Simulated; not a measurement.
# The substitutional impurity Co_Mg in MgO (Fm-3m) at charge +1, part 2 of 2

Aim: the structure, spin and electronic states of Co_Mg in MgO (Fm-3m) with charge +1. The model is a cell of 54 host atoms with 1 Mg taken out and 1 Co put in.

Plane-wave PAW DFT, r2SCAN; relaxation and single points of a defect supercell at fixed charge in a uniform background.

So far: Starting point; Relaxing the atoms, r2SCAN.

In doubt: on Fe and Co compounds r2SCAN can change the orbital order between nearby geometries, unless the shell is half filled (step 3), which bears on forces and vibrations.

## (3) Single point

Level of this step: plane-wave PAW DFT, r2SCAN; single point of a charged defect supercell on the structure relaxed with r2SCAN; PAW set soft_1.

Defect states can disperse in a cell of this size, so the energy is taken again at a 2×2×2 shifted mesh, on the relaxed structure. This run also reports how far each state near the gap is spread, and the spin density at the nuclei.

The sampling is now a 2×2×2 shifted mesh.

File qp1_M2.point/input.yaml:

```yaml
crystal:
  checkpoint: "../qp1_M2.relax.run"
  host: checkpoint
total_charge: 1
basis:
  ecutwfc: 500
  xc_grid: 2
hamiltonian:
  xc: r2scan
  pseudopotentials: { kind: paw, paw: { folder: soft_1 } }
kpoints:
  mp_grid: { grid: [2, 2, 2], shift: [0.5, 0.5, 0.5] }
magnetization:
  spin_polarized: true
  initial_magnetization: 2
  spin_locking: { lock_magnetization: hard }
scf:
  occupations: { method: fermi_dirac, width: 0.01 }
  max_iter: 100
output:
  forces: true
  eigenvalues: true
  charged_corrections:
    epsilon: 3.24
    static_epsilon: 10.37
    defect_position: [0.666667, 0.666667, 0.333333]
  eigenstates: { localisation: true }
  populations: true
  efg: {}
checkpoint:
  read: "../qp1_M2.relax.run"
  write: "../qp1_M2.point.run"
  compress: false
  write_wavefunctions: false
  write_every: 100000
```

Launch:

```console
> dft run input.yaml --threads 8 --pin off --max-ram 15073MiB --backend cpu --events-out ev --progress --plain --runs-dir out
```

Numbers of over 12 decimals in the logs are rounded to 6 here.

Log:

```text
[...]
crystal.checkpoint: the structure is that of <dir>, a `relax` run, at its step 9: its result, under r2scan at a charge of 1 e; 54 atoms read, 1 with a starting moment; crystal.structure_sha256 for this input is
[...]
Crystal: 54 atoms, lattice volume = 502.776 Å³
Basis set: ecut = 500 eV, 12675 PW (Γ), exchange–correlation on 144×144×144 points (8 copies of the dense FFT grid, shifted against one another)
Bands: 274, of which v1, the nominal top of the filled ones, is band 219 counted from 1 (218 counted from 0)
Symmetry: 1 space group operations
[...]
k-points: 4 of 8 (time reversal used)
[...]
Stability of the state it starts from, as read at its close in the collinear treatment: not read, because the mixer in use, unlike msr1, does not test its closes by its own steps (another_mixer); its run was given moments
Starting moments: Σ|m| = 2 μB on 1 of 54 sites; this step starts from the density that it was given
[...]
SCF iter  16: F=-70665.195960 eV  HF=-70665.195960 eV  |F-HF|=5.69e-8  |Δ(HF+E_count)|=   4.17e-7  Δρ=1.81e-6 (↑1.33e-6 ↓1.81e-6)  dr2=1.81e-8  dr2_τ=2.29e-10  dr2_m=1.38e-9  M=2.000 μB ∫|m|=2.346 μB  ethr=1.11e-11  ⟨swp⟩=5.2  Hψ=9027  notcnv=0
SCF 1 converged in 16 iterations: F = -70665.195960 eV  dr2 = 1.81e-8
[...]
this state was not tested for a lower state beside it, because the mixer in use, unlike msr1, does not test its closes by its own steps (another_mixer; see scf.mixing.algorithm and scf.lower_state_search)
SCF converged after 16 iterations
Magnetization: 2.0000 μB (220.0000 up, 218.0000 down)
Absolute magnetization: 2.3544 μB (∫|ρ↑−ρ↓|, with the PAW one-centre terms)
[...]
Per-site moments (μB) at R_I (Å): [(0.00200406, 0.858746), (-0.0020701, 0.866373), (4.552033521305696e-7, 0.867734), [... 51 left out ...]
Free energy (F): -70665.195960 eV
[...]
Internal energy: -70665.195960 eV  (E = F + TS)
E sigma→0 (E₀):  -70665.195960 eV
Fermi energy:    9.082738 (↑ 9.082738, ↓ 9.168776) eV
[...]
--- Forces (eV/Å), atoms counted from 1 ---
  atom   1  Mg     0.00080104    -0.00029446     0.00632533
  atom   2  O      0.00378379     0.00334392     0.00071529
  [... 6 atoms left out ...]
  atom   9  Mg    -0.01720342     0.01723814    -0.00062789
  [... 3 atoms left out ...]
  atom  13  Mg    -0.00624783    -0.00148918     0.00177050
  [... 1 atom left out ...]
  atom  15  Mg    -0.00009952     0.00181023    -0.00407935
  [... 12 atoms left out ...]
  atom  28  O     -0.00489315    -0.00546322     0.02118318
  [... 3 atoms left out ...]
  atom  32  O     -0.04709239    -0.01641643    -0.02112323
  [... 1 atom left out ...]
  atom  34  O      0.01696933     0.04717650     0.02052097
  [... 9 atoms left out ...]
  atom  44  O     -0.01565361    -0.04761579    -0.02124057
  [... 1 atom left out ...]
  atom  46  O      0.04819172     0.01533137     0.02035129
  [... 3 atoms left out ...]
  atom  50  O      0.00618427     0.00446386    -0.02219586
  atom  51  Co    -0.00016538    -0.00009540    -0.00018738
  [... 3 atoms left out ...]
  max |Σ_I F_I| component: 2.90e-2 eV/Å
--- PAW observables at the nuclei: V_zz in 10²¹ V/m², potentials from the cell's mean, atoms counted from 1 ---
  [... 16 lines on atoms farther from the defect left out ...]
  atom   9  Mg V_zz =    +0.385282   η = 0.5630   by run symmetry: allowed
            electrostatic potential = -1105.726491 V   contact ρ = 7811.464803 e/Å³   contact ρ_s (e/Å³): all electrons +0.010759, valence +0.010248
  [... 6 lines on atoms farther from the defect left out ...]
  atom  13  Mg V_zz =    +0.402283   η = 0.2333   by run symmetry: allowed
[...]
atom  15  Mg V_zz =    +0.442966   η = 0.3095   by run symmetry: allowed
[...]
atom  28  O  V_zz =    +2.659224   η = 0.3049   by run symmetry: allowed
[...]
atom  32  O  V_zz =    +7.400538   η = 0.1716   by run symmetry: allowed
[...]
atom  34  O  V_zz =    +7.433167   η = 0.1694   by run symmetry: allowed
[...]
atom  44  O  V_zz =    +7.433936   η = 0.1694   by run symmetry: allowed
[...]
atom  46  O  V_zz =    +7.400155   η = 0.1716   by run symmetry: allowed
[...]
atom  50  O  V_zz =    +2.659901   η = 0.3049   by run symmetry: allowed
[...]
atom  51  Co V_zz =   +12.787547   η = 0.1862   by run symmetry: allowed
[...]
--- Charged-cell corrections in eV (Makov–Payne, q = +1.000 e, ε = 3.240 of the electrons, 10.370 with the ions) ---
[...]
E_corr1          = +0.807157  (monopole, q²α_M/2εL)
  F Makov-Payne    = n/a  (the rows are of the electrons' constant alone; dft place-levels tells what screens the charge)
[...]
--- Band table (eV; the first three rows and the last of 8) ---
[...]
[... further k-points left out ...]
--- Löwdin populations: 54 sites ---
  site symbol       q [e]    m [muB]
     0     Mg      8.4339     0.0016
     1      O      7.4164    -0.0021
  [... 6 atoms left out ...]
     8     Mg      8.4311     0.0004
  [... 3 atoms left out ...]
    12     Mg      8.4314    -0.0001
  [... 1 atom left out ...]
    14     Mg      8.4318    -0.0001
  [... 12 atoms left out ...]
    27      O      7.3511     0.1024
  [... 3 atoms left out ...]
    31      O      7.2518    -0.0163
  [... 1 atom left out ...]
    33      O      7.2513    -0.0175
  [... 9 atoms left out ...]
    43      O      7.2513    -0.0175
  [... 1 atom left out ...]
    45      O      7.2519    -0.0163
  [... 3 atoms left out ...]
    49      O      7.3511     0.1024
    50     Co     15.6431     1.8540
  [... 3 atoms left out ...]
  spilling = 0.008251 (of n_electrons = 438.000000)
```

Run time: 1.8 min. Hardware: 8 threads of Intel Xeon Platinum 8175M at 2.50GHz (Skylake/Cascade Lake), shared host; peak memory 6.4 GiB.

In the SCF lines HF is the Harris–Foulkes energy and dr2 the Hartree energy of the density residual, in eV; the loop may stop once dr2 is under the threshold and the program's other checks hold. Hψ counts applications of the Hamiltonian.

Under r2SCAN at a 2×2×2 shifted mesh the largest force component on this structure is 0.05 eV/Å.

States next to the filling edge at the first k-point, on the run's own zero (eigenstates.tsv). The participation number counts the atoms that a state is spread over, of 54; bands count from 0.

```tsv
spin	band	energy (eV)	occupation	participation	largest share on	share
down	212	7.460	1.00	26.0	O2	0.06
down	213	7.482	1.00	24.9	O26	0.06
down	214	7.766	1.00	29.0	O2	0.05
down	215	7.769	1.00	27.6	O26	0.05
down	216	8.362	1.00	2.1	Co51	0.68
down	217	8.388	1.00	2.1	Co51	0.69
down	218	9.908	0.00	1.4	Co51	0.85
down	219	11.162	0.00	2.0	Co51	0.69
down	220	11.417	0.00	1.8	Co51	0.74
down	221	13.927	0.00	53.7	O32	0.02
down	222	15.862	0.00	52.8	O2	0.02
up	214	7.448	1.00	22.6	O26	0.07
up	215	7.607	1.00	11.3	Co51	0.23
up	216	7.684	1.00	9.2	Co51	0.29
up	217	7.763	1.00	29.2	O2	0.04
up	218	7.785	1.00	28.1	Co51	0.07
up	219	8.659	1.00	4.4	Co51	0.41
up	220	9.584	0.00	3.4	Co51	0.50
up	221	13.901	0.00	53.6	O32	0.02
up	222	15.838	0.00	52.8	O34	0.02
up	223	16.552	0.00	46.8	O36	0.03
up	224	16.566	0.00	50.5	O26	0.03
```

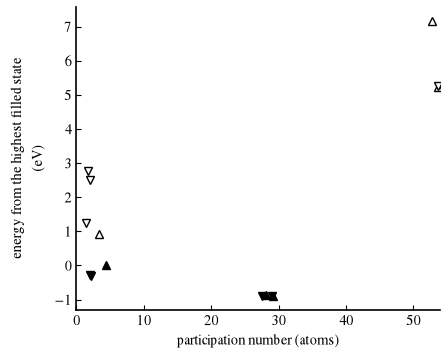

States next to the filling edge at the first k-point: energy against spread. Filled marks are occupied, open marks empty; triangles up and down are the spins.

Under r2SCAN at the first k-point of a 2×2×2 shifted mesh, the highest filled state is spin up, spread over 4 of 54 atoms, and the lowest empty one, 0.92 eV above it, is spin up, spread over 3 of 54 atoms.

Valence electrons by atom (Löwdin), nearest atoms first, with the excess over far atoms of the same element, which can also hold differences between inequivalent host sites (the log counts sites from 0):

```tsv
atom	distance from the centre (Å)	electrons	excess
Co51	0.01	15.643	-
O44	1.97	7.251	-0.166
O46	1.97	7.252	-0.166
O32	1.98	7.252	-0.166
O34	1.98	7.251	-0.166
O50	2.14	7.351	-0.067
O28	2.15	7.351	-0.067
Mg9	2.97	8.431	-0.003
```

The largest moments in the atoms' spheres: Co51 1.77, O50 0.09, O28 0.09, O44 -0.02, O34 -0.02, O32 -0.02 μB.

Contact couplings A = (2/3) μ0 ge μB gN μN ρs / (2S h), for each element's most abundant magnetic isotope:

```tsv
atom	isotope	distance from the centre (Å)	contact spin density (e/Å³)	A (MHz)
Co51	59Co	0.01	-1.10	-86.4
O50	17O	2.14	0.575	-25.8
O28	17O	2.15	0.575	-25.8
O46	17O	1.97	0.0922	-4.1
O32	17O	1.98	0.0922	-4.1
O34	17O	1.98	0.0885	-4.0
O44	17O	1.97	0.0883	-4.0
Mg1	25Mg	4.22	0.0657	-1.3
Mg29	25Mg	4.23	0.0657	-1.3
O10	17O	4.68	0.00990	-0.4
```

From the caveats of place-levels on the r2SCAN run of this state at a 2×2×2 shifted mesh, each cut to its opening words:

- charge +1 (2 μB): its alignment with the host at atomic sites is doubtful: the cell is too small to show whether the defect's potential has decayed: take a larger one
- charge +1 (2 μB): flagged: stability check not made

## (4) What came out

```json
{
  "charge": "+1",
  "total moment": "2.00 μB, locked in the input",
  "energy over the lowest state of this charge, uncorrected": "0.52 eV",
  "energy gained in the first finished relaxation of this state as set up": "1.23 eV, from the randomly displaced start",
  "largest displacement from the ideal sites": "0.13 Å",
  "neighbours of Co51": "O 1.97, O 1.97, O 1.97, O 1.97, O 2.14, O 2.14 Å",
  "correction by place-levels, image charge and alignment (r2SCAN)": "0.39 eV",
  "move of Co51 off its site": "0.00 Å",
  "highest filled state at the first k-point": "spin up, spread over 4 of 54 atoms",
  "lowest empty state at the first k-point": "0.92 eV above it, spin up, spread over 3 of 54 atoms",
  "largest moment in an atom's sphere": "1.77 μB on Co51",
  "largest contact hyperfine coupling": "-86 MHz (59Co, Co51)"
}
```

In words: At charge +1 the cell relaxes by 1.23 eV from its start (a figure that depends in part on that start) in its first finished relaxation; after the last one (r2SCAN) atoms stand up to 0.13 Å from the ideal sites; at the first k-point the highest filled state is spread over 4 of 54 atoms and the lowest empty one lies 0.92 eV above it. place-levels (r2SCAN) holds charge +1 at 0 μB (lowest), 4 μB (0.42 eV over the lowest) and 2 μB (0.54 eV over the lowest), and puts (+1/0) at 1.62 eV above the valence top, with a gap of 5.68 eV. Another run of this charge, with another spin or start, lies 0.52 eV lower under r2SCAN at a 2×2×2 shifted mesh, so this is not the ground state. The energy fell by 1.229 eV from the randomly displaced start; against the sites as typed, O34 ends farthest off, by 0.13 Å, once the mean shift is taken out. Limits: the images are only 8.9 Å apart; r2SCAN makes the gap too small and tends to spread out bound carriers.

[Logs are printed without paths, hosts, clocks, repeated set-up lines and the standing remarks that a program may print on its own settings, such as how far it seeks lower states.]

[Hosts, paths, dates, database ids (printed as entryN), source tags and the programs' standing remarks are cut or masked in the printed files.]

[A defect's name tells the site on which it was built; relaxed atoms can leave that site.]

[For some hosts the program warned that the k-mesh of the response run may be too coarse for force constants and the static dielectric constant; such warnings are not shown here.]
